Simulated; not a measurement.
# CH3ClF2Si: inputs that go wrong

Aim: try 3 inputs for CH3ClF2Si as typed, read how each ends, and find what has to change.

Computed with an electronic-structure code, Gaussian basis. Level: the settings change from run to run.

### 1 The molecule

The geometry comes from an earlier relaxation with PBE0-D4 in a triple-zeta def2 set; it is a stationary point, not always the lowest conformer.

SMILES `C[Si](F)(F)Cl`, 8 atoms, charge 0, spin multiplicity 1.

Atoms are counted from 1 here; the program's logs count them from 0.

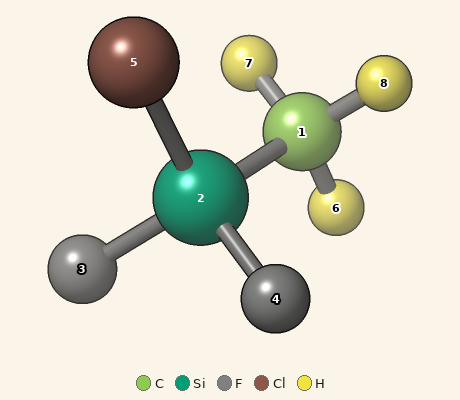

The geometry (carbon green, silicon teal, fluorine grey, chlorine brown, hydrogen yellow); atoms are numbered from 1 in the order of the file.

### 2 Attempt 1

File in.yaml:

```yaml
crystal:
  periodic: [false, false, false]
  atoms:
    - {symbol: C, position_ang: [-0.815761, -0.319857, 0.489292]}
    - {symbol: Si, position_ang: [0.666647, 0.126639, -0.457355]}
    - {symbol: F, position_ang: [1.967360, -0.450564, 0.180775]}
    - {symbol: F, position_ang: [0.633966, -0.418340, -1.898887]}
    - {symbol: Cl, position_ang: [0.978581, 2.167879, -0.583447]}
    - {symbol: H, position_ang: [-0.944734, -1.423543, 0.573282]}
    - {symbol: H, position_ang: [-0.817479, 0.127799, 1.520496]}
    - {symbol: H, position_ang: [-1.718040, 0.130383, 0.051517]}
basis:
  gaussian: {orbitals: def2-TZVPP, final_grid: {core_spheres: 1, valence_spheres: 1, degree: 3}}
hamiltonian: {xc: {name: PBE}}
```

On the command line:

```
> dft run in.yaml --threads 4 --pin off --events-out ev --progress --plain --max-ram 10444MiB
```

Log:

```text
Functional definition: PBE
  name "PBE"
  cite "Perdew, Burke & Ernzerhof, Phys. Rev. Lett. 77, 3865 (1996) doi:10.1103/PhysRevLett.77.3865"
  parent pbe
  parameter kappa = 0.804
  parameter beta = 0.06672455060314922
  exchange = pbe_x(kappa = kappa, mu = beta*pi^2/3)
  correlation = pbe_c(beta = beta)
1251 factors; their error is unknown
mean field evaluation 1: about -26903.0484 eV, gradient 7.4e1 eV
mean field evaluation 2: about -26888.0424 eV, gradient 1.1e2 eV
mean field evaluation 4: about -26913.1444 eV, gradient 7.7e0 eV
mean field evaluation 8: about -26885.5831 eV, gradient 4.3e2 eV
mean field evaluation 16: about -27281.5322 eV, gradient 3.4e1 eV
mean field evaluation 32: about -27309.3975 eV, gradient 2.0e1 eV
a density is far from that of the atoms, so the factors are made again for it
1882 factors; integrals over basis functions are off by at most 1.5e-4 eV
mean field evaluation 64: about -27309.4909 eV, gradient 1.5e1 eV
mean field -27310.87519356 eV, -1003.6561513873 hartree, gradient 2.1e-5 eV, S^2 0.000000; 0 other end points of the search recorded, 0 dependent functions left out
reference -27310.87533856 eV, -1003.6561567160 hartree; 29, 29 occupied and 190, 190 virtual orbitals, 1882 factors
Total energy: -27310.87533856 eV, -1003.6561567160 hartree
```

It took 10 s on 4 threads of Intel Xeon Platinum 8488C, shared host; peak memory 0.52 GiB.

Diagnosis: The run converged, but a converged run isn't a right one. The integration grid is far too coarse. Its coordinates are also moved off the relaxed structure. Its energy carries the error of the grid. Fix: drop final_grid and take the default grid.

### 3 Attempt 2

File in.yaml:

```yaml
crystal:
  periodic: [false, false, false]
  atoms:
    - {symbol: C, position_ang: [-0.803729, -0.291825, 0.516235]}
    - {symbol: Si, position_ang: [0.668023, 0.151855, -0.469989]}
    - {symbol: F, position_ang: [1.976021, -0.443829, 0.226643]}
    - {symbol: F, position_ang: [0.631447, -0.375272, -1.948711]}
    - {symbol: Cl, position_ang: [0.986104, 2.112304, -0.583794]}
    - {symbol: H, position_ang: [-0.944097, -1.336261, 0.539534]}
    - {symbol: H, position_ang: [-0.713091, 0.059382, 1.529285]}
    - {symbol: H, position_ang: [-1.682203, 0.139744, 0.015456]}
basis:
  gaussian: {orbitals: "6-31++G**"}
hamiltonian: {xc: {name: HF}}
correlation: {method: mp2, frozen_orbitals: {C: 9}}
accuracy: high
output: {forces: true}
```

The command is unchanged.

Log:

```text
Functional definition: HF
  name "HF"
  cite "Fock, Z. Phys. 61, 126 (1930) doi:10.1007/BF01340294"
  parent pbe
  exchange = exact_x
  correlation = 0
Error: "frozen_orbitals" has no count for Si
```

Run time: 0.05 s. Hardware: 4 threads of Intel Xeon Platinum 8488C, shared host.

**Diagnosis.** Refused before any calculation. Frozen orbitals are typed for one element alone, and the program wants a count for each. Its coordinates are also moved off the relaxed structure. Fix: leave frozen_orbitals out, or give every element a count that its core really has.

### 4 Attempt 3

File in.yaml:

```yaml
crystal:
  periodic: [false, false, false]
  atoms:
    - {symbol: C, position_ang: [-0.808527, -0.299042, 0.512232]}
    - {symbol: Si, position_ang: [0.690598, 0.151390, -0.439162]}
    - {symbol: F, position_ang: [1.986962, -0.472288, 0.219057]}
    - {symbol: F, position_ang: [0.616165, -0.415564, -1.914223]}
    - {symbol: Cl, position_ang: [0.963118, 2.158495, -0.560944]}
    - {symbol: H, position_ang: [-0.917118, -1.385377, 0.549758]}
    - {symbol: H, position_ang: [-0.740189, 0.080447, 1.533393]}
    - {symbol: H, position_ang: [-1.698810, 0.124839, 0.044089]}
basis:
  gaussian: {orbitals: cc-pVTZ-PP}
hamiltonian: {xc: {name: B97M-V}, pseudopotentials: {relativity: none}}
accuracy: high
```

Launched as before.

Log:

```text
Functional definition: B97M-V
  name "B97M-V"
  cite "Mardirossian & Head-Gordon, J. Chem. Phys. 142, 074111 (2015) doi:10.1063/1.4907719"
  cite "Becke, J. Chem. Phys. 107, 8554 (1997) doi:10.1063/1.475007"
  cite "Vydrov & Van Voorhis, J. Chem. Phys. 133, 244103 (2010) doi:10.1063/1.3521275"
  # Of w^i u^j: cxij and so on, Table III.
  parameter cx00 = 1.000
  parameter cx01 = 1.308
  parameter cx02 = 1.901
  parameter cx10 = 0.416
  parameter cx11 = 3.070
  parameter css00 = 1.000
  parameter css02 = -1.855
  parameter css10 = -5.668
  parameter css32 = -20.497
  parameter css42 = -20.364
  parameter cos00 = 1.000
  parameter cos01 = 1.573
  parameter cos03 = -6.298
  parameter cos10 = 2.535
  parameter cos32 = -6.427
  parameter b = 6.0
  parameter c = 0.01
  gx(w, u) = cx00 + cx01*u + cx02*u^2 + (cx10 + cx11*u)*w
  gss(w, u) = css00 + css02*u^2 + css10*w + (css32*w^3 + css42*w^4)*u^2
  gos(w, u) = cos00 + cos01*u + cos03*u^3 + cos10*w + cos32*w^3*u^2
  exchange = spin_sum(e_x_unif_s*gx(b97_w, b97_u_x))
  correlation = spin_sum(e_c_pw_mod_same_spin*gss(b97_w, b97_u_same))
      + integral(e_c_pw_mod_opposite_spin*gos(b97_w_opposite, b97_u_opposite)) + vv10(b, c)
Error: <dir> the basis set cc-pVTZ-PP has no functions for C
```

Wall time 0.1 s (4 threads of Intel Xeon Platinum 8488C, shared host).

Diagnosis: The program refused the input. The basis set is misnamed or doesn't suit the job. To mend it, name an orbital basis set that the library holds for every element here.

### 5 How the tries ended

```csv
attempt,level,ended,cause,time
1,PBE/def2-TZVPP,converged,the integration grid is far too coarse,10 s
2,MP2/6-31++G**,refused,"frozen orbitals are typed for one element alone, and the program wants a count for each",0.05 s
3,B97M-V/cc-pVTZ-PP,refused,the basis set is misnamed or doesn't suit the job,0.1 s
```

In words: 1 converged, 2 refused. A refusal costs next to no computing time. The dangerous case is the input that converges on a wrong geometry, charge, spin, basis or grid: often only a look at the input shows it.
